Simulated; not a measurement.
# BeHBr (singlet): one geometry, many settings at distance Br1–Be2 = 2.116 Å

Aim: run BeHBr (singlet) at one geometry under a spread of methods and options, and see what each costs and gives.

The runs use an electronic-structure code, Gaussian basis; the settings change from run to run.

18 further runs of the same task are left out: 6 for a known fault of the program, 11 that didn't finish, 1 set aside as unsound or not needed.

**1. The system**

The geometry derives from a PBE0/def2-TZVP stationary point (not a proven minimum). One bond is set to the value named and the two fragments are kept rigid. No spin-orbit coupling is included. The filled d shell of Br may be among the frozen orbitals whatever the setting's name suggests; the logs give the count.

3 atoms, charge 0, spin multiplicity 1.

Atoms are counted from 1 here; the program's logs count them from 0.

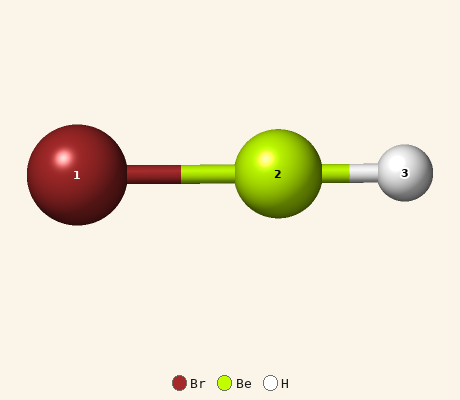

The geometry (bromine red, beryllium green, hydrogen white); atoms are numbered from 1 in the order of the file.

Geometry (Å):

| atom | x (Å) | y (Å) | z (Å) |
| --- | --- | --- | --- |
| Br1 | 0.00000 | 0.00000 | 1.85427 |
| Be2 | 0.00000 | 0.00000 | -0.26173 |
| H3 | 0.00000 | 0.00000 | -1.59253 |

**2. CASSCF(10,7)/cc-pVDZ**

Contents of in.yaml:

```yaml
crystal:
  periodic: [false, false, false]
  atoms:
    - {symbol: Br, position_ang: [0.000000, 0.000000, 1.854267]}
    - {symbol: Be, position_ang: [0.000000, 0.000000, -0.261733]}
    - {symbol: H, position_ang: [0.000000, 0.000000, -1.592533]}
basis:
  gaussian: {orbitals: cc-pVDZ}
correlation: {active_space: {window: {electrons: 10, orbitals: 7}}}
```

Launch:

```bash
dft run in.yaml --threads 1 --pin off --events-out ev --progress --plain --max-ram 2393MiB
```

Log:

```text
Functional definition: HF
  name "HF"
  cite "Fock, Z. Phys. 61, 126 (1930) doi:10.1007/BF01340294"
  parent pbe
  exchange = exact_x
  correlation = 0
489 factors; integrals over basis functions are off by at most 6.3e-4 eV
mean field evaluation 1: about -70412.9643 eV, gradient 1.3e1 eV
mean field evaluation 2: about -70413.0025 eV, gradient 1.3e1 eV
mean field evaluation 4: about -70413.9066 eV, gradient 1.3e0 eV
mean field evaluation 8: about -70413.9171 eV, gradient 4.1e-4 eV
mean field -70413.91714973 eV, -2587.6637269852 hartree, gradient 2.1e-6 eV, S^2 0.000000; 0 other end points of the search recorded, 0 dependent functions left out
reference -70413.91714973 eV, -2587.6637269852 hartree; 20, 20 occupied and 26, 26 virtual orbitals, 489 factors
state -70414.66936038 eV, -2587.6913702168 hartree
the orbitals are reached from a further start. From the first start the search ends at -70414.56554290 eV, -2587.6875549948 hartree
Total energy: -70414.66936038 eV, -2587.6913702168 hartree
```

It took 2.9 s on 1 thread of Intel Xeon 6975P-C, shared host.

From the report: 441 determinants; active occupations 2.00, 2.00, 2.00, 1.99, 1.98, 0.02, 0.02.

**3. HF/def2-mTZVP**

Edit in.yaml of step 2 so:

```diff
@@ -7,3 +7,5 @@
 basis:
-  gaussian: {orbitals: cc-pVDZ}
-correlation: {active_space: {window: {electrons: 10, orbitals: 7}}}
+  gaussian: {orbitals: def2-mTZVP}
+magnetization: {spin_polarized: true, initial_magnetization: 0}
+hamiltonian: {xc: hf}
+output: {orbitals: {seedname: orbitals}}
```

Same command.

Log:

```text
Functional definition: HF
  name "HF"
  cite "Fock, Z. Phys. 61, 126 (1930) doi:10.1007/BF01340294"
  parent pbe
  exchange = exact_x
  correlation = 0
502 factors; integrals over basis functions are off by at most 2.5e-4 eV
mean field evaluation 1: about -70413.5961 eV, gradient 9.0e0 eV
mean field evaluation 2: about -70413.5968 eV, gradient 9.0e0 eV
mean field evaluation 4: about -70414.4785 eV, gradient 1.2e0 eV
mean field evaluation 8: about -70414.4914 eV, gradient 1.5e-5 eV
mean field -70414.49135558 eV, -2587.6848286610 hartree, gradient 4.0e-5 eV, S^2 0.000000; 0 other end points of the search recorded, 0 dependent functions left out
reference -70414.49135558 eV, -2587.6848286610 hartree; 20, 20 occupied and 30, 30 virtual orbitals, 502 factors
Total energy: -70414.49135558 eV, -2587.6848286610 hartree
```

It took 0.3 s on 1 thread of Intel Xeon 6975P-C, shared host.

From the report: ⟨S²⟩ of the determinant 0.000 (pure singlet: 0.00).

**4. CASSCF(4,3)/STO-3G**

Contents of in.yaml:

```yaml
crystal:
  periodic: [false, false, false]
  atoms:
    - {symbol: Br, position_ang: [0.000000, 0.000000, 1.854267]}
    - {symbol: Be, position_ang: [0.000000, 0.000000, -0.261733]}
    - {symbol: H, position_ang: [0.000000, 0.000000, -1.592533]}
basis:
  gaussian: {orbitals: STO-3G}
correlation: {active_space: {window: {electrons: 4, orbitals: 3}}}
```

Same command.

Log (excerpt; [...] marks lines left out):

```text
Functional definition: HF
  name "HF"
  cite "Fock, Z. Phys. 61, 126 (1930) doi:10.1007/BF01340294"
  parent pbe
[...]
243 factors; integrals over basis functions are off by at most 1.7e-3 eV
[...]
a density is far from that of the atoms, so the factors are made again for it
253 factors; integrals over basis functions are off by at most 3.1e-5 eV
[...]
mean field -69654.18745992 eV, -2559.7441758480 hartree, gradient 1.8e-6 eV, S^2 0.000000; 1 other end points of the search recorded, 0 dependent functions left out
reference -69654.18745992 eV, -2559.7441758480 hartree; 20, 20 occupied and 4, 4 virtual orbitals, 253 factors
state -69654.59201864 eV, -2559.7590431067 hartree
the orbitals are reached from a further start. From the first start the search ends at -69654.59197857 eV, -2559.7590416344 hartree
Total energy: -69654.59201864 eV, -2559.7590431067 hartree
```

Run time: 0.33 s. Hardware: 1 thread of Intel Xeon 6975P-C, shared host.

From the report: 9 determinants; active occupations 2.00, 1.98, 0.02.

**5. BCCD on RHF/cc-pVTZ**

Edit in.yaml of step 4 so:

```diff
@@ -7,3 +7,4 @@
 basis:
-  gaussian: {orbitals: STO-3G}
-correlation: {active_space: {window: {electrons: 4, orbitals: 3}}}
+  gaussian: {orbitals: cc-pVTZ}
+magnetization: {spin_polarized: false}
+correlation: {method: bccd, electrons: outside_noble_gas}
```

Same command.

Log (excerpt; [...] marks lines left out):

```text
Functional definition: HF
  name "HF"
  cite "Fock, Z. Phys. 61, 126 (1930) doi:10.1007/BF01340294"
  parent pbe
[...]
536 factors; integrals over basis functions are off by at most 9.5e-4 eV
[...]
mean field -70416.05854535 eV, -2587.7424218229 hartree, gradient 3.2e-6 eV, S^2 0.000000; 0 other end points of the search recorded, 0 dependent functions left out
15 core orbitals not correlated: weight in the atoms' cores, before any rotation towards them, 1.000 or more for the frozen orbitals, at most 0.000 for the correlated occupied ones
reference -70416.05854535 eV, -2587.7424218229 hartree; 5, 5 occupied and 67, 67 virtual orbitals, 536 factors
second order -5.64970369 eV of doubles, -0.00000000 eV of singles
cycle   1  -6.10355014 eV  change   -4.5e-1 eV  update   5.3e-2
[...]
cycle   9  -6.27487599 eV  change    3.4e-6 eV  update   5.8e-6
Total energy: -70422.33342134 eV, -2587.9730192621 hartree
```

Wall time 1.2 s (1 thread of Intel Xeon 6975P-C, shared host).

From the report: correlation -6.2749 eV; largest double amplitude 0.03.

**6. CCSDT(Q)/B on UHF/cc-pVDZ**

Edit in.yaml of step 5 so:

```diff
@@ -7,4 +7,5 @@
 basis:
-  gaussian: {orbitals: cc-pVTZ}
-magnetization: {spin_polarized: false}
-correlation: {method: bccd, electrons: outside_noble_gas}
+  gaussian: {orbitals: cc-pVDZ}
+magnetization: {spin_polarized: true, initial_magnetization: 0}
+correlation: {method: ccsdt_q_b, electrons: outside_noble_gas}
+output: {forces: true}
```

The command is unchanged.

Log (excerpt; [...] marks lines left out):

```text
Functional definition: HF
  name "HF"
  cite "Fock, Z. Phys. 61, 126 (1930) doi:10.1007/BF01340294"
  parent pbe
[...]
839 factors; integrals over basis functions are off by at most 2.2e-7 eV
[...]
mean field -70413.91718971 eV, -2587.6637284544 hartree, gradient 3.2e-6 eV, S^2 0.000000; 0 other end points of the search recorded, 0 dependent functions left out
15 core orbitals not correlated: weight in the atoms' cores, before any rotation towards them, 1.000 or more for the frozen orbitals, at most 0.000 for the correlated occupied ones
reference -70413.91718971 eV, -2587.6637284544 hartree; 5, 5 occupied and 26, 26 virtual orbitals, 839 factors
second order -4.21577922 eV of doubles, -0.00000000 eV of singles
cycle   1  -4.61679308 eV  change   -4.0e-1 eV  update   6.0e-2
[...]
cycle  12  -4.86737835 eV  change    4.5e-7 eV  update   1.1e-6
perturbative correction -0.00790459 eV, -0.0002904883 hartree
[...]
Total energy: -70418.79247264 eV, -2587.8428917978 hartree
Atom 0 at     0.000000     0.000000     1.854267 Å, force     0.000000     0.000000    -1.803072 eV/Å
Atom 1 at     0.000000     0.000000    -0.261733 Å, force    -0.000000     0.000000     1.836035 eV/Å
Atom 2 at     0.000000     0.000000    -1.592533 Å, force     0.000000    -0.000000    -0.032962 eV/Å
Dipole moment:     0.000000     0.000000    -0.165352 e Å
```

Run time: 53 s. Hardware: 1 thread of Intel Xeon 6975P-C, shared host; peak memory 1.2 GiB.

From the report: ⟨S²⟩ of the determinant 0.000 (pure singlet: 0.00); correlation -4.8753 eV; T1 0.013; largest double amplitude 0.03.

**7. All runs side by side**

Where basis and cores are those of an earlier RCCSDT(Q)/cc-pVTZ run (-70422.5874 eV), and the state is the same kind, the miss against it is given.

| level | correlated | functions | energy (eV) | from RCCSDT(Q) (meV) | time |
| --- | --- | --- | --- | --- | --- |
| CASSCF(10,7)/cc-pVDZ |  | 46 | -70414.6694 |  | 2.9 s |
| HF/def2-mTZVP |  | 50 | -70414.4914 |  | 0.3 s |
| CASSCF(4,3)/STO-3G |  | 24 | -69654.5920 |  | 0.33 s |
| BCCD on RHF/cc-pVTZ | outside noble gas | 87 | -70422.3334 | 254.0 | 1.2 s |
| CCSDT(Q)/B on UHF/cc-pVDZ | outside noble gas | 46 | -70418.7925 |  | 53 s |

**8. Outcome**

| quantity | value |
| --- | --- |
| runs | 5 |
| quickest | HF/def2-mTZVP, 0.3 s |
| slowest | CCSDT(Q)/B on UHF/cc-pVDZ, 53 s |

In words: Total energies in different bases, with other cores or another treatment of relativity can't be set against each other. CCSDT(Q)/B on UHF/cc-pVDZ took 175 times as long as HF/def2-mTZVP; the jobs differ in more than the method.
